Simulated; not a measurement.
# Be3CdSe: from a guess to a relaxed structure, part 2 of 4

The task: take a trial cell of Be3CdSe to zero force and stress.

DFT PBE, scalar-relativistic, plane waves, PAW. Earlier steps stand in the parts before.

**3. A loose first relaxation**

input.yaml

```yaml
crystal:
  lattice:
    - [3.81846217, 0.0, 0.0]
    - [0.0, 3.81846217, 0.0]
    - [0.0, 0.0, 5.02728311]
  atoms:
    - { symbol: Be, position: [0.5, 0.0, 0.19527771] }
    - { symbol: Be, position: [0.0, 0.5, 0.19527771] }
    - { symbol: Be, position: [0.0, 0.0, 0.54910809] }
    - { symbol: Cd, position: [0.0, 0.0, 0.9733234] }
    - { symbol: Se, position: [0.5, 0.5, 0.69521511] }
basis:
  ecutwfc: 420
kpoints:
  mp_grid: { grid: [4, 4, 4] }
hamiltonian:
  xc: pbe
scf:
  occupations: { method: gaussian, width: 0.1 }
  lower_state_search: "off"
output:
  forces: true
  stress: true
  eigenvalues: true
relax:
  adjacent_minimum: "off"
  f_tol: 0.04
  max_steps: 70
  cell: { stress_tol: 0.4 }
```

Command:

```sh
$ dft run input.yaml --threads 1 --pin off --max-ram 2560MiB --backend cpu --events-out ev --progress --plain --runs-dir out
```

The log of the run:

```text
Warning: RAYON_NUM_THREADS=1 ignored (pool sized by the plan → 1); use --threads N
Engine: dft, x86_64-unknown-linux-gnu
Pseudopotentials: kind: paw
Pseudopotential: Be, paw, valence charge 2, recommended cutoff 420 eV (normal), Be.paw
Pseudopotential: Cd, paw, valence charge 20, recommended cutoff 420 eV (normal), Cd.paw
Pseudopotential: Se, paw, valence charge 16, recommended cutoff 420 eV (normal), Se.paw
Functional definition: PBE
  parameter kappa = 0.804
  parameter beta = 0.06672455060314922
  exchange = pbe_x(kappa = kappa, mu = beta*pi^2/3)
  correlation = pbe_c(beta = beta)
Crystal: 5 atoms, lattice volume = 73.301 Å³
Basis set: ecut = 420 eV, 1433 PW (Γ), exchange–correlation on 54×54×72 points (8 copies of the dense FFT grid, shifted against one another)
Bands: 26, of which v1, the nominal top of the filled ones, is band 21 counted from 1 (20 counted from 0)
Symmetry: 8 space group operations
Space group: P4mm (ITA 99), of the structure as read, at distance tolerance 4.2e-5 Å
k-points: 18 of 64 (time reversal used)
Non-local potential: Be, projectors of the file, l = 0: 2, l = 1: 2, l = 2: 1
Non-local potential: Cd, projectors of the file, l = 0: 3, l = 1: 2, l = 2: 2, l = 3: 1
Non-local potential: Se, projectors of the file, l = 0: 2, l = 1: 2, l = 2: 3, l = 3: 1
PAW form: soft (Blöchl's): semilocal exchange-correlation on the pseudo side does not see the compensation charge
PAW one-centre angular grid: Be, 110 points (default); XC on 64 Gauss nodes
PAW one-centre angular grid: Cd, 590 points (default); XC on 64 Gauss nodes
PAW one-centre angular grid: Se, 590 points (default); XC on 64 Gauss nodes
Initial density: superposition of atomic densities (neutral atoms: chi_scale 0, normalization atom), corrected by the library's trained network
Initial wavefunctions: pseudopotential atomic-orbital guess
Functional: x = pbe(κ = 0.804, μ = 0.2195149727645171), c = pbe(β = 0.06672455060314922)
SCF iter   1: F=—  HF=-13996.780995 eV  |F-HF|=—  |Δ(HF+E_count)|=         —  Δρ=5.57e-3  dr2=4.76e-2  ethr=1.77e-3  ⟨swp⟩=5.8  Hψ=2021  notcnv=0
preconditioner: auto → Kerker (q_TF=auto, 2.486 Å⁻¹)  [metal: Δε(μ)=0.010 eV  Ē_g=9.602 eV  σ=0.100 eV  W_gap=0.06  n_scr=18 (ndim 8)  ℏωp=21.2 eV  f_vac=0.000  D(μ)=3.49/eV (n_scr^D=28)]
SCF iter   2: F=—  HF=-13996.774666 eV  |F-HF|=—  |Δ(HF+E_count)|=   6.33e-3  Δρ=3.30e-3  dr2=1.76e-2  ethr=1.13e-4  ⟨swp⟩=1.0  Hψ=612  notcnv=0
SCF iter   3: F=—  HF=-13996.770871 eV  |F-HF|=—  |Δ(HF+E_count)|=   3.79e-3  Δρ=9.58e-4  dr2=1.64e-3  ethr=4.20e-5  ⟨swp⟩=2.2  Hψ=583  notcnv=0
SCF iter   4: F=—  HF=-13996.770500 eV  |F-HF|=—  |Δ(HF+E_count)|=   3.71e-4  Δρ=3.55e-4  dr2=1.43e-4  ethr=3.91e-6  ⟨swp⟩=2.1  Hψ=762  notcnv=0
SCF iter   5: F=—  HF=-13996.770464 eV  |F-HF|=—  |Δ(HF+E_count)|=   3.56e-5  Δρ=1.52e-4  dr2=2.82e-5  ethr=3.41e-7  ⟨swp⟩=2.0  Hψ=757  notcnv=0
SCF iter   6: F=—  HF=-13996.770405 eV  |F-HF|=—  |Δ(HF+E_count)|=   5.95e-5  Δρ=6.41e-5  dr2=3.29e-6  ethr=6.72e-8  ⟨swp⟩=2.0  Hψ=767  notcnv=0
SCF iter   7: F=—  HF=-13996.770404 eV  |F-HF|=—  |Δ(HF+E_count)|=   2.23e-7  Δρ=2.78e-5  dr2=5.26e-7  ethr=7.84e-9  ⟨swp⟩=2.0  Hψ=665  notcnv=0
SCF iter   8: F=-13996.770404 eV  HF=-13996.770404 eV  |F-HF|=4.48e-9  |Δ(HF+E_count)|=   1.13e-7  Δρ=5.70e-6  dr2=2.33e-8  ethr=2.38e-10  ⟨swp⟩=5.4  Hψ=1871  notcnv=0
SCF 1 converged in 8 iterations: F = -13996.770404 eV  dr2 = 2.33e-8
relax step   1: F+E_penalty+E_count = -13996.77040436 eV  Δ(F+E_penalty+E_count) = +0.000e0 eV  max|allowed force component| = 2.778e0 eV/Å  Δτ_max = 0.0000 Å  P = +9.186 GPa  Ω = 73.301 Å³  (8 SCF iters, dr2 threshold 1.00e-7 eV, accepted)
Crystal: 5 atoms, lattice volume = 74.778 Å³
Basis set: ecut = 420 eV, 1497 PW (Γ), exchange–correlation on 54×54×72 points (8 copies of the dense FFT grid, shifted against one another)
Initial density: handed on by an earlier stage of this run
Initial wavefunctions: those handed on with the density
iter 1 solved again at ethr=2.95e-4 eV; its pass at ethr=3.10e-3 eV (dr2=1.24e-1 eV) is discarded
SCF iter   1: F=—  HF=-13998.042276 eV  |F-HF|=—  |Δ(HF+E_count)|=         —  Δρ=1.38e-2  dr2=1.26e-1  ethr=2.95e-4  ⟨swp⟩=1.0  Hψ=2580  notcnv=0
preconditioner: auto → Kerker (q_TF=auto, 2.478 Å⁻¹)  [metal: Δε(μ)=0.034 eV  Ē_g=9.499 eV  σ=0.100 eV  W_gap=0.19  n_scr=18 (ndim 8)  ℏωp=21.0 eV  f_vac=0.000  D(μ)=2.86/eV (n_scr^D=28)]
SCF iter   2: F=—  HF=-13998.012370 eV  |F-HF|=—  |Δ(HF+E_count)|=   2.99e-2  Δρ=7.15e-3  dr2=3.61e-2  ethr=2.95e-4  ⟨swp⟩=2.0  Hψ=572  notcnv=0
SCF iter   3: F=—  HF=-13998.001851 eV  |F-HF|=—  |Δ(HF+E_count)|=   1.05e-2  Δρ=1.19e-3  dr2=1.08e-3  ethr=8.60e-5  ⟨swp⟩=2.0  Hψ=818  notcnv=0
SCF iter   4: F=—  HF=-13998.001769 eV  |F-HF|=—  |Δ(HF+E_count)|=   8.21e-5  Δρ=5.37e-4  dr2=2.08e-4  ethr=2.58e-6  ⟨swp⟩=2.0  Hψ=767  notcnv=0
SCF iter   5: F=—  HF=-13998.001709 eV  |F-HF|=—  |Δ(HF+E_count)|=   6.02e-5  Δρ=1.54e-4  dr2=2.20e-5  ethr=4.94e-7  ⟨swp⟩=2.0  Hψ=764  notcnv=0
SCF iter   6: F=—  HF=-13998.001701 eV  |F-HF|=—  |Δ(HF+E_count)|=   7.17e-6  Δρ=6.10e-5  dr2=3.51e-6  ethr=5.24e-8  ⟨swp⟩=2.0  Hψ=763  notcnv=0
SCF iter   7: F=-13998.001702 eV  HF=-13998.001702 eV  |F-HF|=1.11e-7  |Δ(HF+E_count)|=   9.06e-7  Δρ=1.66e-5  dr2=3.74e-7  ethr=1.19e-9  ⟨swp⟩=2.6  Hψ=1752  notcnv=0
the search or the solves at the SCF's close seem to have found levels that the self-consistency loop had missed (the run counts 1). By its estimate they hold under 1e-12 electrons; where the run keeps them, the occupations were computed again with them
SCF 2 converged in 7 iterations: F = -13998.001702 eV  dr2 = 3.74e-7
relax step   2: F+E_penalty+E_count = -13998.00170229 eV  Δ(F+E_penalty+E_count) = -1.231e0 eV  max|allowed force component| = 1.796e0 eV/Å  Δτ_max = 0.1944 Å  P = +2.837 GPa  Ω = 74.778 Å³  energy of the carried Pulay correction = -3.253e-4 eV  (7 SCF iters, dr2 threshold 5.00e-7 eV, accepted)
Crystal: 5 atoms, lattice volume = 74.037 Å³
Basis set: ecut = 420 eV, 1457 PW (Γ), exchange–correlation on 54×54×72 points (8 copies of the dense FFT grid, shifted against one another)
iter 1 solved again at ethr=4.30e-4 eV; its pass at ethr=3.10e-3 eV (dr2=1.80e-1 eV) is discarded
SCF iter   1: F=—  HF=-13998.953681 eV  |F-HF|=—  |Δ(HF+E_count)|=         —  Δρ=1.55e-2  dr2=1.82e-1  ethr=4.30e-4  ⟨swp⟩=1.0  Hψ=2463  notcnv=0
preconditioner: auto → Resta (q_TF=auto, 2.482 Å⁻¹)  ε∞=5.9  [insulator: Δε(μ)=0.144 eV  Ē_g=9.579 eV  σ=0.100 eV  W_gap=0.69  n_scr=20 (ndim 8)  ℏωp=21.1 eV  f_vac=0.000  D(μ)=1.44/eV (n_scr^D=6)  ε∞_Penn≈5.9]
SCF iter   2: F=—  HF=-13998.905283 eV  |F-HF|=—  |Δ(HF+E_count)|=   4.84e-2  Δρ=7.06e-3  dr2=3.46e-2  ethr=4.30e-4  ⟨swp⟩=2.0  Hψ=627  notcnv=0
SCF iter   3: F=—  HF=-13998.895542 eV  |F-HF|=—  |Δ(HF+E_count)|=   9.74e-3  Δρ=1.32e-3  dr2=1.27e-3  ethr=8.24e-5  ⟨swp⟩=2.1  Hψ=835  notcnv=0
SCF iter   4: F=—  HF=-13998.895473 eV  |F-HF|=—  |Δ(HF+E_count)|=   6.85e-5  Δρ=5.70e-4  dr2=1.91e-4  ethr=3.03e-6  ⟨swp⟩=2.0  Hψ=771  notcnv=0
SCF iter   5: F=—  HF=-13998.895518 eV  |F-HF|=—  |Δ(HF+E_count)|=   4.47e-5  Δρ=1.60e-4  dr2=1.55e-5  ethr=4.56e-7  ⟨swp⟩=2.0  Hψ=756  notcnv=0
SCF iter   6: F=—  HF=-13998.895516 eV  |F-HF|=—  |Δ(HF+E_count)|=   2.16e-6  Δρ=5.18e-5  dr2=2.37e-6  ethr=3.70e-8  ⟨swp⟩=2.0  Hψ=746  notcnv=0
SCF iter   7: F=-13998.895516 eV  HF=-13998.895516 eV  |F-HF|=2.18e-9  |Δ(HF+E_count)|=   2.28e-7  Δρ=1.66e-5  dr2=2.02e-7  ethr=1.19e-9  ⟨swp⟩=5.0  Hψ=1969  notcnv=0
SCF 3 converged in 7 iterations: F = -13998.895516 eV  dr2 = 2.02e-7
relax step   3: F+E_penalty+E_count = -13998.89551603 eV  Δ(F+E_penalty+E_count) = -8.938e-1 eV  max|allowed force component| = 1.596e0 eV/Å  Δτ_max = 0.1951 Å  P = +1.453 GPa  Ω = 74.037 Å³  energy of the carried Pulay correction = -1.628e-4 eV  (7 SCF iters, dr2 threshold 5.00e-7 eV, accepted)
[... from here on, the SCF cycles and remarks between the steps are left out ...]
relax step   4: F+E_penalty+E_count = -13999.34740726 eV  Δ(F+E_penalty+E_count) = -4.519e-1 eV  max|allowed force component| = 3.434e-1 eV/Å  Δτ_max = 0.1916 Å  P = +1.516 GPa  Ω = 73.979 Å³  energy of the carried Pulay correction = -1.501e-4 eV  (7 SCF iters, dr2 threshold 5.00e-7 eV, accepted)
relax step   5: F+E_penalty+E_count = -13999.51660162 eV  Δ(F+E_penalty+E_count) = -1.692e-1 eV  max|allowed force component| = 4.087e-1 eV/Å  Δτ_max = 0.0301 Å  P = +0.091 GPa  Ω = 75.226 Å³  energy of the carried Pulay correction = -4.226e-4 eV  (7 SCF iters, dr2 threshold 5.00e-7 eV, accepted)
relax step   6: F+E_penalty+E_count = -13999.65352438 eV  Δ(F+E_penalty+E_count) = -1.369e-1 eV  max|allowed force component| = 2.835e-1 eV/Å  Δτ_max = 0.0800 Å  P = +0.348 GPa  Ω = 75.479 Å³  energy of the carried Pulay correction = -4.774e-4 eV  (8 SCF iters, dr2 threshold 5.00e-7 eV, accepted)
relax step   7: F+E_penalty+E_count = -13999.72053033 eV  Δ(F+E_penalty+E_count) = -6.701e-2 eV  max|allowed force component| = 1.834e-1 eV/Å  Δτ_max = 0.0658 Å  P = -1.000 GPa  Ω = 76.161 Å³  energy of the carried Pulay correction = -6.239e-4 eV  (7 SCF iters, dr2 threshold 5.00e-7 eV, accepted)
relax step   8: F+E_penalty+E_count = -13999.76429740 eV  Δ(F+E_penalty+E_count) = -4.377e-2 eV  max|allowed force component| = 2.485e-1 eV/Å  Δτ_max = 0.0414 Å  P = +0.031 GPa  Ω = 73.076 Å³  energy of the carried Pulay correction = +5.011e-5 eV  (7 SCF iters, dr2 threshold 5.00e-7 eV, accepted)
relax step   9: F+E_penalty+E_count = -13999.77474926 eV  Δ(F+E_penalty+E_count) = -1.045e-2 eV  max|allowed force component| = 1.327e-1 eV/Å  Δτ_max = 0.0251 Å  P = -0.012 GPa  Ω = 73.196 Å³  energy of the carried Pulay correction = +2.348e-5 eV  (6 SCF iters, dr2 threshold 5.00e-7 eV, accepted)
relax step  10: F+E_penalty+E_count = -13999.77862057 eV  Δ(F+E_penalty+E_count) = -3.871e-3 eV  max|allowed force component| = 6.803e-2 eV/Å  Δτ_max = 0.0242 Å  P = -0.140 GPa  Ω = 73.149 Å³  energy of the carried Pulay correction = +3.382e-5 eV  (6 SCF iters, dr2 threshold 5.00e-7 eV, accepted)
relax step  11: F+E_penalty+E_count = -13999.78047526 eV  Δ(F+E_penalty+E_count) = -1.855e-3 eV  max|allowed force component| = 1.224e-2 eV/Å  Δτ_max = 0.0249 Å  P = +0.020 GPa  Ω = 72.653 Å³  energy of the carried Pulay correction = +1.448e-4 eV  (6 SCF iters, dr2 threshold 2.89e-7 eV, accepted)
relax step  12: F+E_penalty+E_count = -13999.82012558 eV  Δ(F+E_penalty+E_count) = -3.965e-2 eV  max|allowed force component| = 1.078e-2 eV/Å  Δτ_max = 0.0000 Å  P = +0.854 GPa  Ω = 72.653 Å³  stress off target by 2.22e0 GPa  SCF on the basis re-selected at this cell (its energy is not comparable with the rows above)  (7 SCF iters)
relax step  13: F+E_penalty+E_count = -13999.84052997 eV  Δ(F+E_penalty+E_count) = -2.040e-2 eV  max|allowed force component| = 1.221e-1 eV/Å  Δτ_max = 0.0283 Å  P = -0.017 GPa  Ω = 73.415 Å³  energy of the carried Pulay correction = -2.139e-4 eV  (6 SCF iters, dr2 threshold 5.00e-7 eV, accepted)
relax step  14: F+E_penalty+E_count = -13999.85225432 eV  Δ(F+E_penalty+E_count) = -1.172e-2 eV  max|allowed force component| = 3.197e-2 eV/Å  Δτ_max = 0.0634 Å  P = +0.256 GPa  Ω = 73.054 Å³  energy of the carried Pulay correction = -1.820e-4 eV  (7 SCF iters, dr2 threshold 5.00e-7 eV, accepted)
iter 1 solved again at ethr=5.57e-7 eV; its pass at ethr=3.10e-3 eV (dr2=2.34e-4 eV) is discarded
SCF iter   1: F=—  HF=-13999.851683 eV  |F-HF|=—  |Δ(HF+E_count)|=         —  Δρ=4.91e-4  dr2=4.74e-6  ethr=5.57e-7  ⟨swp⟩=2.7  Hψ=3106  notcnv=0
preconditioner: auto → Kerker (q_TF=auto, 2.488 Å⁻¹)  [metal: Δε(μ)=0.087 eV  Ē_g=9.600 eV  σ=0.100 eV  W_gap=0.46  n_scr=16 (ndim 8)  ℏωp=21.3 eV  f_vac=0.000  D(μ)=1.37/eV (n_scr^D=2)]
SCF iter   2: F=—  HF=-13999.852262 eV  |F-HF|=—  |Δ(HF+E_count)|=   5.79e-4  Δρ=2.50e-4  dr2=1.21e-6  ethr=1.13e-8  ⟨swp⟩=2.1  Hψ=638  notcnv=0
SCF iter   3: F=—  HF=-13999.852530 eV  |F-HF|=—  |Δ(HF+E_count)|=   2.68e-4  Δρ=6.26e-6  dr2=1.17e-8  ethr=2.87e-9  ⟨swp⟩=2.0  Hψ=598  notcnv=0
SCF iter   4: F=-13999.852530 eV  HF=-13999.852530 eV  |F-HF|=1.19e-9  |Δ(HF+E_count)|=   9.02e-8  Δρ=1.28e-6  dr2=2.55e-9  ethr=7.62e-12  ⟨swp⟩=4.4  Hψ=1700  notcnv=0
SCF 15 converged in 4 iterations: F = -13999.852530 eV  dr2 = 2.55e-9
relax step  15: F+E_penalty+E_count = -13999.85252987 eV  Δ(F+E_penalty+E_count) = -2.755e-4 eV  max|allowed force component| = 3.174e-2 eV/Å  Δτ_max = 0.0000 Å  P = +0.256 GPa  Ω = 73.054 Å³  stress off target by 3.84e-1 GPa  SCF on the basis re-selected at this cell (its energy is not comparable with the rows above)  (4 SCF iters)
basis re-selected at this cell: Δ(F+E_penalty+E_count) = -2.755e-4 eV, ΔP = +0.000 GPa vs the last step (what re-selecting the basis moved, of the pressure what is left beyond the Pulay correction that the steps carried, after the strain that the cell walked since its last selection, with what the two solves' SCF thresholds leave and, on support functions, any second-order correction that the steps lacked; it is no measure of the basis error at this ecutwfc). This SCF's stress stands 3.84e-1 GPa from its target on what of the cell is left free (relax.cell.stress_tol is 4.00e-1 GPa) and its largest allowed force component is 3.17e-2 eV/Å (relax.f_tol is 4.00e-2 eV/Å): within both
SCF converged after 4 iterations
Free energy (F): -13999.852530 eV
Harris-Foulkes:  -13999.852530 eV  (|F-HF|=1.19e-9)
Internal energy: -13999.845701 eV  (E = F + TS)
E sigma→0 (E₀):  -13999.849116 eV
Entropy (-TS):   -0.006829 eV (-1.366 meV/atom)
Fermi energy:    10.291406 eV
--- Per-component energies (eV) ---
  E_band       = -816.903392
  E_kinetic    = 679.700632
  E_local      = -6357.632120  (includes V_loc(G=0)·N_el)
  E_nonlocal   = -548.635241
  E_hartree    = 3057.290563
  E_xc         = -338.319878
  E_vxc        = -379.847789  (∫ρ·V_xc dr)
  E_paw        = -6172.636487  (= ΣΔE_a)
  E_vpaw       = -325.069166  (= ΣTr[D̂ρ^β])
  E_aug_tail   = -0.000580  (compensation charges beyond the density's cutoff)
  E_ewald      = -4319.612590
  E_smearing   = -0.006829  (= −TS)
  E_closure    = 0.000000  (closes the sum)
  Σ components = -13999.852530   (vs F -13999.852530, Δ=0.00e0)
--- Forces (eV/Å), atoms counted from 1 ---
  atom   1  Be    -0.00000000    -0.00000000     0.00749037
  atom   2  Be     0.00000000     0.00000000     0.00749037
  atom   3  Be     0.00000000     0.00000000    -0.02230202
  atom   4  Cd    -0.00000000    -0.00000000     0.03172792
  atom   5  Se     0.00000000    -0.00000000    -0.02447233
  max |Σ_I F_I| component: 6.57e-5 eV/Å
--- Stress (GPa, compression-positive) ---
        0.384486       0.000000       0.000000
        0.000000       0.384486      -0.000000
        0.000000      -0.000000      -0.000523
  P = ⅓ Tr σ = 0.2561 GPa (2.561 kbar)
--- Band table (eV; the first three rows and the last of 18) ---
  k-point 0: bands = ["-92.5759", "-53.6323", "-53.6205", "-53.6205", "-38.8118", "-38.7901", "-38.7901", "-38.7449", "-38.7417", "-5.5344", "1.1144", "1.2598", "1.6178", "1.6178", "1.8295", "2.0555", "3.2998", "6.9094", "6.9094", "9.8644", "11.0664", "12.0393", "12.0393", "13.0652", "13.1931", "15.2838"]
  k-point 1: bands = ["-92.5759", "-53.6323", "-53.6205", "-53.6205", "-38.8118", "-38.7901", "-38.7901", "-38.7449", "-38.7417", "-5.5287", "1.1143", "1.1956", "1.6155", "1.6155", "1.6885", "1.8295", "4.1903", "6.9392", "6.9392", "8.4274", "11.6678", "11.8878", "11.8878", "13.0161", "13.1940", "16.4157"]
  k-point 2: bands = ["-92.5759", "-53.6323", "-53.6205", "-53.6205", "-38.8118", "-38.7901", "-38.7901", "-38.7449", "-38.7417", "-5.5230", "1.0879", "1.1143", "1.5348", "1.6133", "1.6133", "1.8295", "5.2958", "6.9697", "6.9697", "7.0364", "11.7464", "11.7464", "11.8490", "13.0293", "13.1950", "17.3565"]
  k-point 17: bands = ["-92.5752", "-53.6311", "-53.6284", "-53.6284", "-38.8096", "-38.7910", "-38.7910", "-38.7438", "-38.7388", "-3.2270", "1.2582", "1.2612", "1.2612", "1.5268", "2.0174", "3.0910", "3.0910", "5.5042", "5.8237", "8.7114", "9.0649", "9.0649", "10.3716", "12.8195", "12.8195", "13.3204"]
--- Relaxed structure (13 steps of the walk, 13 accepted, 2 SCFs on fresh bases) ---
  F+E_penalty+E_count = -13999.85252987 eV   max|allowed force component| = 3.174e-2 eV/Å   (the final SCF, on the basis selected at the relaxed cell)
  cell:  # Å, volume = 73.0536 Å³
    - [3.3078658437924155, 1.9329393197287053e-33, -7.731757278914821e-33]
    - [1.9329393197287053e-33, 3.307865843792415, 0.0]
    - [-1.017942067995086e-32, 0.0, 6.676455021699509]
  atoms:
    - { symbol: Be, position: [0.5, -4.921580873713623e-67, 0.2736901188793902] }
    - { symbol: Be, position: [-5.053819360677365e-33, 0.5, 0.2736901188793902] }
    - { symbol: Be, position: [2.827011728203256e-33, 1.3177747429038154e-82, 0.5181129252002538] }
    - { symbol: Cd, position: [-1.0566618323971132e-33, 0.0, 0.9540294508114174] }
    - { symbol: Se, position: [0.5, 0.5, 0.5886794062295487] }
```

Run time: 49 s. Hardware: 1 thread of Intel Xeon at 2.70GHz, shared host; peak memory 0.37 GiB.

The steps of the relaxation:

```csv
step,energy from step 1 (eV/cell),largest force component (eV/Å),pressure (GPa),volume (Å³)
1,0.0000,2.7779,9.19,73.30
2,-1.2313,1.7958,2.84,74.78
3,-2.1251,1.5961,1.45,74.04
4,-2.5770,0.3434,1.52,73.98
5,-2.7462,0.4087,0.09,75.23
6,-2.8831,0.2835,0.35,75.48
7,-2.9501,0.1834,-1.00,76.16
8,-2.9939,0.2485,0.03,73.08
9,-3.0043,0.1327,-0.01,73.20
10,-3.0082,0.0680,-0.14,73.15
11,-3.0101,0.0122,0.02,72.65
12,-3.0497,0.0108,0.85,72.65
13,-3.0701,0.1221,-0.02,73.42
14,-3.0818,0.0320,0.26,73.05
15,-3.0821,0.0317,0.26,73.05
```

Step 1 is the start. Steps 12, 15 each repeat the geometry before them on a plane-wave basis chosen anew, so the energy can jump there without any move.

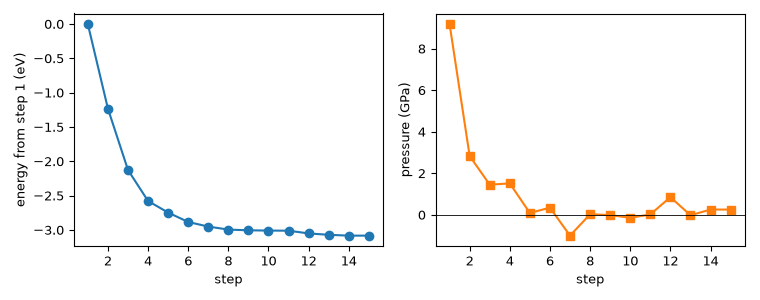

Energy and pressure along the relaxation.

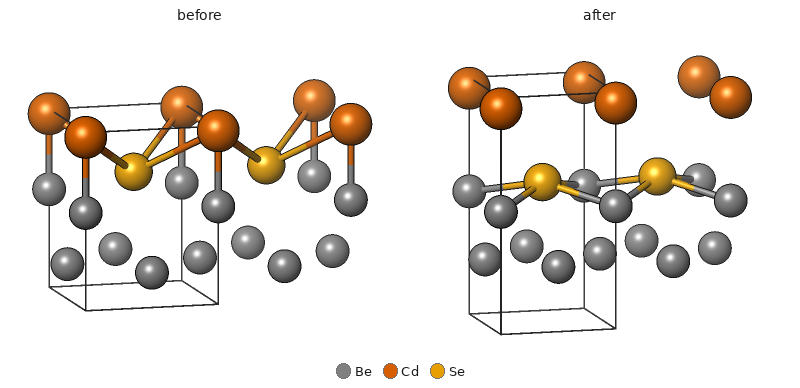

Before and after, at one scale.

|  | before | after | change |
| --- | --- | --- | --- |
| a (Å) | 3.818 | 3.308 | -13.4 % |
| b (Å) | 3.818 | 3.308 | -13.4 % |
| c (Å) | 5.027 | 6.676 | +32.8 % |
| volume (Å³/atom) | 14.66 | 14.61 | -0.3 % |
| shortest distance (Å) | 2.133 | 2.323 | +8.9 % |
| space group (0.01 Å) | P4mm | P4mm | same |

The run keeps the 8 symmetry operations of the start, so it could not have lowered the symmetry.

(Part 2 of 4 ends here.)
